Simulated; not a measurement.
# FeCu₂GeS₄: which moments are parallel?

FeCu₂GeS₄ in the tetragonal space group I4̄2m. Collinear spins, PBEsol+U. Arrows show the moments; their direction in space is only a way to draw them. Other atoms are drawn small. Thin lines mark a cell that repeats in the calculation.

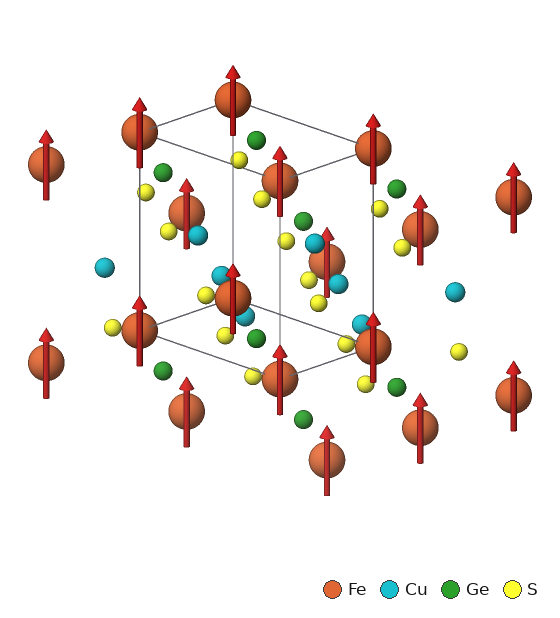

The Fe atoms carry 3.28 μB each, as the program attributes them to the atoms. The cell that ran holds one such atom, so the moments of all Fe atoms are parallel by construction. One run doesn't tell whether another order has a lower energy.

Cost of the run (SCF, PBEsol+U, spin-polarised, FeCu2GeS4, 8 atoms, k-mesh 8×8×8, cutoff 420 eV): 82 s of wall time on 4 threads of Intel Xeon at 2.60GHz (Ice Lake), shared host.
